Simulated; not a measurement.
# SnH2 (triplet): PBE, BLYP, r2SCAN, B97M-V, PBE0, B3LYP over vertical spin and charge gaps, def2-QZVPP

Aim: run SnH2 (triplet) with these functionals over vertical spin and charge gaps, and hold them against the top wave-function level at the same points.

The runs use an electronic-structure code, Gaussian basis; def2-QZVPP, all electrons in the functionals.

The runs, in order: PBE, BLYP, r2SCAN, B97M-V, PBE0, B3LYP, at charge 0, triplet; charge 0, singlet; charge 0, quintet; charge 1, doublet; charge 1, quartet.

10 further runs of the same task are left out: 10 set aside as unsound or not needed.

## Step 1: The geometry

The geometry is a PBE0/def2-TZVP stationary point (not a proven minimum). No spin-orbit coupling is included. Elements past krypton take def2 core potentials.

3 atoms, charge 0, spin multiplicity 3.

Atoms are counted from 1 here; the program's logs count them from 0.

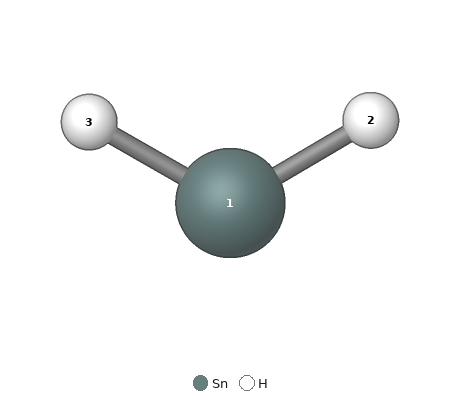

The geometry (tin teal, hydrogen white); atoms are numbered from 1 in the order of the file.

No dispersion term is added; B97M-V holds VV10 nonlocal correlation. B3LYP takes the VWN-RPA correlation.

The geometry shown and the zero of energy belong to the point charge 0, triplet. The yardstick, RCCSD(T), and other wave-function levels (R restricted, U unrestricted, valence and pair active spaces) come from earlier runs.

## Step 2: PBE, charge 0, triplet

Contents of in.yaml:

```yaml
crystal:
  periodic: [false, false, false]
  atoms:
    - {symbol: Sn, position_ang: [0.000000, -0.014391, 0.000000]}
    - {symbol: H, position_ang: [0.000000, 0.847453, -1.482753]}
    - {symbol: H, position_ang: [0.000000, 0.847453, 1.482753]}
basis:
  gaussian: {orbitals: "def2-QZVPP.json"}
magnetization: {spin_polarized: true, initial_magnetization: 2}
hamiltonian: {xc: {name: PBE}}
output: {orbitals: {seedname: orbitals}}
```

On the command line:

```
$ dft run in.yaml --threads 1 --pin off --events-out ev --progress --plain --max-ram 2393MiB
```

The log of the run, shortened:

```text
Functional definition: PBE
  name "PBE"
  cite "Perdew, Burke & Ernzerhof, Phys. Rev. Lett. 77, 3865 (1996) doi:10.1103/PhysRevLett.77.3865"
  parent pbe
[...]
537 factors; their error is unknown
[...]
mean field -5861.51668128 eV, -215.4067649582 hartree, gradient 2.5e-5 eV, S^2 2.001713; 0 other end points of the search recorded, 0 dependent functions left out
reference -5861.51673019 eV, -215.4067667559 hartree; 13, 11 occupied and 129, 131 virtual orbitals, 537 factors
Total energy: -5861.51673019 eV, -215.4067667559 hartree
```

Run time: 4.6 s. Hardware: 1 thread of Arm Neoverse N1, shared host.

From the report: ⟨S²⟩ of the determinant 2.002 (pure triplet: 2.00).

## Step 3: PBE, charge 0, singlet

Edit in.yaml of step 2 so:

```diff
@@ -8,3 +8,3 @@
   gaussian: {orbitals: "def2-QZVPP.json"}
-magnetization: {spin_polarized: true, initial_magnetization: 2}
+magnetization: {spin_polarized: true, initial_magnetization: 0}
 hamiltonian: {xc: {name: PBE}}
```

Same command.

The log of the run, shortened:

```text
Functional definition: PBE
  name "PBE"
  cite "Perdew, Burke & Ernzerhof, Phys. Rev. Lett. 77, 3865 (1996) doi:10.1103/PhysRevLett.77.3865"
  parent pbe
[...]
537 factors; their error is unknown
[...]
mean field -5862.22903179 eV, -215.4329433567 hartree, gradient 1.1e-6 eV, S^2 0.000000; 4 other end points of the search recorded, 0 dependent functions left out
reference -5862.22907316 eV, -215.4329448771 hartree; 12, 12 occupied and 130, 130 virtual orbitals, 537 factors
Total energy: -5862.22907316 eV, -215.4329448771 hartree
```

Wall time 14 s (1 thread of Arm Neoverse N1, shared host).

From the report: ⟨S²⟩ of the determinant 0.000 (pure singlet: 0.00).

From charge 0, triplet: -16.4 kcal/mol.

## Step 4: PBE, charge 0, quintet

Edit in.yaml of step 3 so:

```diff
@@ -8,3 +8,3 @@
   gaussian: {orbitals: "def2-QZVPP.json"}
-magnetization: {spin_polarized: true, initial_magnetization: 0}
+magnetization: {spin_polarized: true, initial_magnetization: 4}
 hamiltonian: {xc: {name: PBE}}
```

Same command.

The log of the run, shortened:

```text
Functional definition: PBE
  name "PBE"
  cite "Perdew, Burke & Ernzerhof, Phys. Rev. Lett. 77, 3865 (1996) doi:10.1103/PhysRevLett.77.3865"
  parent pbe
[...]
537 factors; their error is unknown
[...]
mean field -5855.21892520 eV, -215.1753266912 hartree, gradient 3.6e-6 eV, S^2 6.002626; 3 other end points of the search recorded, 0 dependent functions left out
reference -5855.21897393 eV, -215.1753284819 hartree; 14, 10 occupied and 128, 132 virtual orbitals, 537 factors
Total energy: -5855.21897393 eV, -215.1753284819 hartree
```

Wall time 9 s (1 thread of Arm Neoverse N1, shared host).

From the report: ⟨S²⟩ of the determinant 6.003 (pure quintet: 6.00).

From charge 0, triplet: +145.2 kcal/mol.

## Step 5: PBE, charge 1, doublet

Edit in.yaml of step 4 so:

```diff
@@ -8,3 +8,4 @@
   gaussian: {orbitals: "def2-QZVPP.json"}
-magnetization: {spin_polarized: true, initial_magnetization: 4}
+total_charge: 1
+magnetization: {spin_polarized: true, initial_magnetization: 1}
 hamiltonian: {xc: {name: PBE}}
```

Same command.

The log of the run, shortened:

```text
Functional definition: PBE
  name "PBE"
  cite "Perdew, Burke & Ernzerhof, Phys. Rev. Lett. 77, 3865 (1996) doi:10.1103/PhysRevLett.77.3865"
  parent pbe
[...]
537 factors; their error is unknown
[...]
mean field -5854.13915002 eV, -215.1356456851 hartree, gradient 5.2e-5 eV, S^2 0.752173; 0 other end points of the search recorded, 0 dependent functions left out
reference -5854.13918901 eV, -215.1356471181 hartree; 12, 11 occupied and 130, 131 virtual orbitals, 537 factors
Total energy: -5854.13918901 eV, -215.1356471181 hartree
```

It took 4.2 s on 1 thread of Arm Neoverse N1, shared host.

From the report: ⟨S²⟩ of the determinant 0.752 (pure doublet: 0.75).

From charge 0, triplet: +170.1 kcal/mol.

## Step 6: PBE, charge 1, quartet

Edit in.yaml of step 5 so:

```diff
@@ -9,3 +9,3 @@
 total_charge: 1
-magnetization: {spin_polarized: true, initial_magnetization: 1}
+magnetization: {spin_polarized: true, initial_magnetization: 3}
 hamiltonian: {xc: {name: PBE}}
```

Same command.

The log of the run, shortened:

```text
Functional definition: PBE
  name "PBE"
  cite "Perdew, Burke & Ernzerhof, Phys. Rev. Lett. 77, 3865 (1996) doi:10.1103/PhysRevLett.77.3865"
  parent pbe
[...]
537 factors; their error is unknown
[...]
mean field -5850.13535289 eV, -214.9885088544 hartree, gradient 5.3e-5 eV, S^2 3.757210; 0 other end points of the search recorded, 0 dependent functions left out
reference -5850.13540048 eV, -214.9885106034 hartree; 13, 10 occupied and 129, 132 virtual orbitals, 537 factors
Total energy: -5850.13540048 eV, -214.9885106034 hartree
```

Wall time 4.6 s (1 thread of Arm Neoverse N1, shared host).

From the report: ⟨S²⟩ of the determinant 3.757 (pure quartet: 3.75).

From charge 0, triplet: +262.5 kcal/mol.

## Step 7: BLYP, charge 0, triplet

Edit in.yaml of step 6 so:

```diff
@@ -8,5 +8,3 @@
   gaussian: {orbitals: "def2-QZVPP.json"}
-total_charge: 1
-magnetization: {spin_polarized: true, initial_magnetization: 3}
-hamiltonian: {xc: {name: PBE}}
-output: {orbitals: {seedname: orbitals}}
+magnetization: {spin_polarized: true, initial_magnetization: 2}
+hamiltonian: {xc: {name: BLYP}}
```

Launched as before.

The log of the run, shortened:

```text
Functional definition: BLYP
  name "BLYP"
  cite "Becke, Phys. Rev. A 38, 3098 (1988) doi:10.1103/PhysRevA.38.3098"
  cite "Lee, Yang & Parr, Phys. Rev. B 37, 785 (1988) doi:10.1103/PhysRevB.37.785"
[...]
537 factors; their error is unknown
[...]
mean field -5860.19677458 eV, -215.3582592816 hartree, gradient 3.4e-5 eV, S^2 2.001434; 0 other end points of the search recorded, 0 dependent functions left out
reference -5860.19705643 eV, -215.3582696396 hartree; 13, 11 occupied and 129, 131 virtual orbitals, 537 factors
Total energy: -5860.19705643 eV, -215.3582696396 hartree
```

Run time: 4.9 s. Hardware: 1 thread of Arm Neoverse N1, shared host.

From the report: ⟨S²⟩ of the determinant 2.001 (pure triplet: 2.00).

## Step 8: BLYP, charge 0, singlet

Edit in.yaml of step 7 so:

```diff
@@ -8,3 +8,3 @@
   gaussian: {orbitals: "def2-QZVPP.json"}
-magnetization: {spin_polarized: true, initial_magnetization: 2}
+magnetization: {spin_polarized: true, initial_magnetization: 0}
 hamiltonian: {xc: {name: BLYP}}
```

Same command.

The log of the run, shortened:

```text
Functional definition: BLYP
  name "BLYP"
  cite "Becke, Phys. Rev. A 38, 3098 (1988) doi:10.1103/PhysRevA.38.3098"
  cite "Lee, Yang & Parr, Phys. Rev. B 37, 785 (1988) doi:10.1103/PhysRevB.37.785"
[...]
537 factors; their error is unknown
[...]
mean field -5861.07865998 eV, -215.3906679726 hartree, gradient 4.4e-6 eV, S^2 0.000000; 4 other end points of the search recorded, 0 dependent functions left out
reference -5861.07893954 eV, -215.3906782459 hartree; 12, 12 occupied and 130, 130 virtual orbitals, 537 factors
Total energy: -5861.07893954 eV, -215.3906782459 hartree
```

Wall time 11 s (1 thread of Arm Neoverse N1, shared host).

From the report: ⟨S²⟩ of the determinant 0.000 (pure singlet: 0.00).

From charge 0, triplet: -20.3 kcal/mol.

## Step 9: BLYP, charge 0, quintet

Edit in.yaml of step 8 so:

```diff
@@ -8,3 +8,3 @@
   gaussian: {orbitals: "def2-QZVPP.json"}
-magnetization: {spin_polarized: true, initial_magnetization: 0}
+magnetization: {spin_polarized: true, initial_magnetization: 4}
 hamiltonian: {xc: {name: BLYP}}
```

Same command.

The log of the run, shortened:

```text
Functional definition: BLYP
  name "BLYP"
  cite "Becke, Phys. Rev. A 38, 3098 (1988) doi:10.1103/PhysRevA.38.3098"
  cite "Lee, Yang & Parr, Phys. Rev. B 37, 785 (1988) doi:10.1103/PhysRevB.37.785"
[...]
537 factors; their error is unknown
[...]
mean field -5853.73557271 eV, -215.1208144925 hartree, gradient 5.2e-5 eV, S^2 6.002445; 3 other end points of the search recorded, 0 dependent functions left out
reference -5853.73584696 eV, -215.1208245713 hartree; 14, 10 occupied and 128, 132 virtual orbitals, 537 factors
Total energy: -5853.73584696 eV, -215.1208245713 hartree
```

Run time: 9.5 s. Hardware: 1 thread of Arm Neoverse N1, shared host.

From the report: ⟨S²⟩ of the determinant 6.002 (pure quintet: 6.00).

From charge 0, triplet: +149.0 kcal/mol.

## Step 10: BLYP, charge 1, doublet

Edit in.yaml of step 9 so:

```diff
@@ -8,3 +8,4 @@
   gaussian: {orbitals: "def2-QZVPP.json"}
-magnetization: {spin_polarized: true, initial_magnetization: 4}
+total_charge: 1
+magnetization: {spin_polarized: true, initial_magnetization: 1}
 hamiltonian: {xc: {name: BLYP}}
```

The command is unchanged.

The log of the run, shortened:

```text
Functional definition: BLYP
  name "BLYP"
  cite "Becke, Phys. Rev. A 38, 3098 (1988) doi:10.1103/PhysRevA.38.3098"
  cite "Lee, Yang & Parr, Phys. Rev. B 37, 785 (1988) doi:10.1103/PhysRevB.37.785"
[...]
537 factors; their error is unknown
[...]
mean field -5853.00250386 eV, -215.0938747091 hartree, gradient 1.5e-5 eV, S^2 0.752515; 0 other end points of the search recorded, 0 dependent functions left out
reference -5853.00277106 eV, -215.0938845287 hartree; 12, 11 occupied and 130, 131 virtual orbitals, 537 factors
Total energy: -5853.00277106 eV, -215.0938845287 hartree
```

Run time: 5.5 s. Hardware: 1 thread of Arm Neoverse N1, shared host.

From the report: ⟨S²⟩ of the determinant 0.753 (pure doublet: 0.75).

From charge 0, triplet: +165.9 kcal/mol.

## Step 11: BLYP, charge 1, quartet

Edit in.yaml of step 10 so:

```diff
@@ -9,3 +9,3 @@
 total_charge: 1
-magnetization: {spin_polarized: true, initial_magnetization: 1}
+magnetization: {spin_polarized: true, initial_magnetization: 3}
 hamiltonian: {xc: {name: BLYP}}
```

The command is unchanged.

The log of the run, shortened:

```text
Functional definition: BLYP
  name "BLYP"
  cite "Becke, Phys. Rev. A 38, 3098 (1988) doi:10.1103/PhysRevA.38.3098"
  cite "Lee, Yang & Parr, Phys. Rev. B 37, 785 (1988) doi:10.1103/PhysRevB.37.785"
[...]
537 factors; their error is unknown
[...]
mean field -5848.86847245 eV, -214.9419518573 hartree, gradient 2.6e-5 eV, S^2 3.756222; 0 other end points of the search recorded, 0 dependent functions left out
reference -5848.86874463 eV, -214.9419618597 hartree; 13, 10 occupied and 129, 132 virtual orbitals, 537 factors
Total energy: -5848.86874463 eV, -214.9419618597 hartree
```

Run time: 4.9 s. Hardware: 1 thread of Arm Neoverse N1, shared host.

From the report: ⟨S²⟩ of the determinant 3.756 (pure quartet: 3.75).

From charge 0, triplet: +261.2 kcal/mol.

## Step 12: r2SCAN, charge 0, triplet

Edit in.yaml of step 11 so:

```diff
@@ -8,4 +8,3 @@
   gaussian: {orbitals: "def2-QZVPP.json"}
-total_charge: 1
-magnetization: {spin_polarized: true, initial_magnetization: 3}
-hamiltonian: {xc: {name: BLYP}}
+magnetization: {spin_polarized: true, initial_magnetization: 2}
+hamiltonian: {xc: {name: r2SCAN}}
```

Launched as before.

The log of the run, shortened:

```text
Functional definition: r2SCAN
  name "r2SCAN"
  cite "Furness, Kaplan, Ning, Perdew & Sun, J. Phys. Chem. Lett. 11, 8208 (2020) doi:10.1021/acs.jpclett.0c02405"
  cite "Furness, Kaplan, Ning, Perdew & Sun, J. Phys. Chem. Lett. 11, 9248 (2020) doi:10.1021/acs.jpclett.0c03077"
  parent r2scan
[...]
537 factors; their error is unknown
[...]
mean field -5863.99791649 eV, -215.4979486705 hartree, gradient 1.7e-5 eV, S^2 2.004282; 0 other end points of the search recorded, 0 dependent functions left out
reference -5863.99793805 eV, -215.4979494626 hartree; 13, 11 occupied and 129, 131 virtual orbitals, 537 factors
Total energy: -5863.99793805 eV, -215.4979494626 hartree
```

Run time: 8.5 s. Hardware: 1 thread of Arm Neoverse N1, shared host.

From the report: ⟨S²⟩ of the determinant 2.004 (pure triplet: 2.00).

## Step 13: r2SCAN, charge 0, singlet

Edit in.yaml of step 12 so:

```diff
@@ -8,3 +8,3 @@
   gaussian: {orbitals: "def2-QZVPP.json"}
-magnetization: {spin_polarized: true, initial_magnetization: 2}
+magnetization: {spin_polarized: true, initial_magnetization: 0}
 hamiltonian: {xc: {name: r2SCAN}}
```

The command is unchanged.

The log of the run, shortened:

```text
Functional definition: r2SCAN
  name "r2SCAN"
  cite "Furness, Kaplan, Ning, Perdew & Sun, J. Phys. Chem. Lett. 11, 8208 (2020) doi:10.1021/acs.jpclett.0c02405"
  cite "Furness, Kaplan, Ning, Perdew & Sun, J. Phys. Chem. Lett. 11, 9248 (2020) doi:10.1021/acs.jpclett.0c03077"
  parent r2scan
[...]
537 factors; their error is unknown
[...]
mean field -5864.51987068 eV, -215.5171301330 hartree, gradient 2.5e-5 eV, S^2 0.245384; 8 other end points of the search recorded, 0 dependent functions left out
reference -5864.51989087 eV, -215.5171308752 hartree; 12, 12 occupied and 130, 130 virtual orbitals, 537 factors
Total energy: -5864.51989087 eV, -215.5171308752 hartree
```

Run time: 34 s. Hardware: 1 thread of Arm Neoverse N1, shared host.

From the report: ⟨S²⟩ of the determinant 0.245 (pure singlet: 0.00).

From charge 0, triplet: -12.0 kcal/mol.

## Step 14: r2SCAN, charge 0, quintet

Edit in.yaml of step 13 so:

```diff
@@ -8,3 +8,3 @@
   gaussian: {orbitals: "def2-QZVPP.json"}
-magnetization: {spin_polarized: true, initial_magnetization: 0}
+magnetization: {spin_polarized: true, initial_magnetization: 4}
 hamiltonian: {xc: {name: r2SCAN}}
```

Launched as before.

The log of the run, shortened:

```text
Functional definition: r2SCAN
  name "r2SCAN"
  cite "Furness, Kaplan, Ning, Perdew & Sun, J. Phys. Chem. Lett. 11, 8208 (2020) doi:10.1021/acs.jpclett.0c02405"
  cite "Furness, Kaplan, Ning, Perdew & Sun, J. Phys. Chem. Lett. 11, 9248 (2020) doi:10.1021/acs.jpclett.0c03077"
  parent r2scan
[...]
537 factors; their error is unknown
[...]
mean field -5857.64908167 eV, -215.2646332944 hartree, gradient 7.4e-6 eV, S^2 6.004955; 4 other end points of the search recorded, 0 dependent functions left out
reference -5857.64910465 eV, -215.2646341386 hartree; 14, 10 occupied and 128, 132 virtual orbitals, 537 factors
Total energy: -5857.64910465 eV, -215.2646341386 hartree
```

Run time: 20 s. Hardware: 1 thread of Arm Neoverse N1, shared host.

From the report: ⟨S²⟩ of the determinant 6.005 (pure quintet: 6.00).

From charge 0, triplet: +146.4 kcal/mol.

## Step 15: r2SCAN, charge 1, doublet

Edit in.yaml of step 14 so:

```diff
@@ -8,3 +8,4 @@
   gaussian: {orbitals: "def2-QZVPP.json"}
-magnetization: {spin_polarized: true, initial_magnetization: 4}
+total_charge: 1
+magnetization: {spin_polarized: true, initial_magnetization: 1}
 hamiltonian: {xc: {name: r2SCAN}}
```

Launched as before.

The log of the run, shortened:

```text
Functional definition: r2SCAN
  name "r2SCAN"
  cite "Furness, Kaplan, Ning, Perdew & Sun, J. Phys. Chem. Lett. 11, 8208 (2020) doi:10.1021/acs.jpclett.0c02405"
  cite "Furness, Kaplan, Ning, Perdew & Sun, J. Phys. Chem. Lett. 11, 9248 (2020) doi:10.1021/acs.jpclett.0c03077"
  parent r2scan
[...]
537 factors; their error is unknown
[...]
mean field -5856.44793001 eV, -215.2204917848 hartree, gradient 3.5e-5 eV, S^2 0.755782; 0 other end points of the search recorded, 0 dependent functions left out
reference -5856.44794292 eV, -215.2204922595 hartree; 12, 11 occupied and 130, 131 virtual orbitals, 537 factors
Total energy: -5856.44794292 eV, -215.2204922595 hartree
```

Run time: 8.5 s. Hardware: 1 thread of Arm Neoverse N1, shared host.

From the report: ⟨S²⟩ of the determinant 0.756 (pure doublet: 0.75).

From charge 0, triplet: +174.1 kcal/mol.

## Step 16: r2SCAN, charge 1, quartet

Edit in.yaml of step 15 so:

```diff
@@ -9,3 +9,3 @@
 total_charge: 1
-magnetization: {spin_polarized: true, initial_magnetization: 1}
+magnetization: {spin_polarized: true, initial_magnetization: 3}
 hamiltonian: {xc: {name: r2SCAN}}
```

Same command.

The log of the run, shortened:

```text
Functional definition: r2SCAN
  name "r2SCAN"
  cite "Furness, Kaplan, Ning, Perdew & Sun, J. Phys. Chem. Lett. 11, 8208 (2020) doi:10.1021/acs.jpclett.0c02405"
  cite "Furness, Kaplan, Ning, Perdew & Sun, J. Phys. Chem. Lett. 11, 9248 (2020) doi:10.1021/acs.jpclett.0c03077"
  parent r2scan
[...]
537 factors; their error is unknown
[...]
mean field -5852.58408247 eV, -215.0784980068 hartree, gradient 7.3e-5 eV, S^2 3.765269; 0 other end points of the search recorded, 0 dependent functions left out
reference -5852.58409739 eV, -215.0784985549 hartree; 13, 10 occupied and 129, 132 virtual orbitals, 537 factors
Total energy: -5852.58409739 eV, -215.0784985549 hartree
```

Wall time 8.5 s (1 thread of Arm Neoverse N1, shared host).

From the report: ⟨S²⟩ of the determinant 3.765 (pure quartet: 3.75).

From charge 0, triplet: +263.2 kcal/mol.

## Step 17: B97M-V, charge 0, triplet

Edit in.yaml of step 16 so:

```diff
@@ -8,4 +8,3 @@
   gaussian: {orbitals: "def2-QZVPP.json"}
-total_charge: 1
-magnetization: {spin_polarized: true, initial_magnetization: 3}
-hamiltonian: {xc: {name: r2SCAN}}
+magnetization: {spin_polarized: true, initial_magnetization: 2}
+hamiltonian: {xc: {name: B97M-V}}
```

The command is unchanged.

The log of the run, shortened:

```text
Functional definition: B97M-V
  name "B97M-V"
  cite "Mardirossian & Head-Gordon, J. Chem. Phys. 142, 074111 (2015) doi:10.1063/1.4907719"
  cite "Becke, J. Chem. Phys. 107, 8554 (1997) doi:10.1063/1.475007"
  cite "Vydrov & Van Voorhis, J. Chem. Phys. 133, 244103 (2010) doi:10.1063/1.3521275"
  # Of w^i u^j: cxij and so on, Table III.
[...]
  gx(w, u) = cx00 + cx01*u + cx02*u^2 + (cx10 + cx11*u)*w
[...]
  gos(w, u) = cos00 + cos01*u + cos03*u^3 + cos10*w + cos32*w^3*u^2
[...]
      + integral(e_c_pw_mod_opposite_spin*gos(b97_w_opposite, b97_u_opposite)) + vv10(b, c)
537 factors; their error is unknown
[...]
mean field -5861.64906342 eV, -215.4116299124 hartree, gradient 7.8e-5 eV, S^2 2.001703; 0 other end points of the search recorded, 0 dependent functions left out
reference -5861.64913292 eV, -215.4116324661 hartree; 13, 11 occupied and 129, 131 virtual orbitals, 537 factors
Total energy: -5861.64913292 eV, -215.4116324661 hartree
```

Wall time 16 s (1 thread of Arm Neoverse N1, shared host); peak memory 0.26 GiB.

From the report: ⟨S²⟩ of the determinant 2.002 (pure triplet: 2.00).

## Step 18: B97M-V, charge 0, singlet

Edit in.yaml of step 17 so:

```diff
@@ -8,3 +8,3 @@
   gaussian: {orbitals: "def2-QZVPP.json"}
-magnetization: {spin_polarized: true, initial_magnetization: 2}
+magnetization: {spin_polarized: true, initial_magnetization: 0}
 hamiltonian: {xc: {name: B97M-V}}
```

Launched as before.

The log of the run, shortened:

```text
Functional definition: B97M-V
  name "B97M-V"
  cite "Mardirossian & Head-Gordon, J. Chem. Phys. 142, 074111 (2015) doi:10.1063/1.4907719"
  cite "Becke, J. Chem. Phys. 107, 8554 (1997) doi:10.1063/1.475007"
  cite "Vydrov & Van Voorhis, J. Chem. Phys. 133, 244103 (2010) doi:10.1063/1.3521275"
  # Of w^i u^j: cxij and so on, Table III.
[...]
  gx(w, u) = cx00 + cx01*u + cx02*u^2 + (cx10 + cx11*u)*w
[...]
  gos(w, u) = cos00 + cos01*u + cos03*u^3 + cos10*w + cos32*w^3*u^2
[...]
      + integral(e_c_pw_mod_opposite_spin*gos(b97_w_opposite, b97_u_opposite)) + vv10(b, c)
537 factors; their error is unknown
[...]
mean field -5862.51793578 eV, -215.4435603825 hartree, gradient 6.2e-6 eV, S^2 0.000000; 4 other end points of the search recorded, 0 dependent functions left out
reference -5862.51799634 eV, -215.4435626080 hartree; 12, 12 occupied and 130, 130 virtual orbitals, 537 factors
Total energy: -5862.51799634 eV, -215.4435626080 hartree
```

Run time: 52 s. Hardware: 1 thread of Arm Neoverse N1, shared host; peak memory 0.32 GiB.

From the report: ⟨S²⟩ of the determinant 0.000 (pure singlet: 0.00).

From charge 0, triplet: -20.0 kcal/mol.

## Step 19: B97M-V, charge 0, quintet

Edit in.yaml of step 18 so:

```diff
@@ -8,3 +8,3 @@
   gaussian: {orbitals: "def2-QZVPP.json"}
-magnetization: {spin_polarized: true, initial_magnetization: 0}
+magnetization: {spin_polarized: true, initial_magnetization: 4}
 hamiltonian: {xc: {name: B97M-V}}
```

Same command.

The log of the run, shortened:

```text
Functional definition: B97M-V
  name "B97M-V"
  cite "Mardirossian & Head-Gordon, J. Chem. Phys. 142, 074111 (2015) doi:10.1063/1.4907719"
  cite "Becke, J. Chem. Phys. 107, 8554 (1997) doi:10.1063/1.475007"
  cite "Vydrov & Van Voorhis, J. Chem. Phys. 133, 244103 (2010) doi:10.1063/1.3521275"
  # Of w^i u^j: cxij and so on, Table III.
[...]
  gx(w, u) = cx00 + cx01*u + cx02*u^2 + (cx10 + cx11*u)*w
[...]
  gos(w, u) = cos00 + cos01*u + cos03*u^3 + cos10*w + cos32*w^3*u^2
[...]
      + integral(e_c_pw_mod_opposite_spin*gos(b97_w_opposite, b97_u_opposite)) + vv10(b, c)
537 factors; their error is unknown
[...]
mean field -5854.91064514 eV, -215.1639976078 hartree, gradient 3.5e-5 eV, S^2 6.003383; 3 other end points of the search recorded, 0 dependent functions left out
reference -5854.91071331 eV, -215.1640001132 hartree; 14, 10 occupied and 128, 132 virtual orbitals, 537 factors
Total energy: -5854.91071331 eV, -215.1640001132 hartree
```

It took 35 s on 1 thread of Arm Neoverse N1, shared host; peak memory 0.28 GiB.

From the report: ⟨S²⟩ of the determinant 6.003 (pure quintet: 6.00).

From charge 0, triplet: +155.4 kcal/mol.

(Part 1 of 2 ends here.)
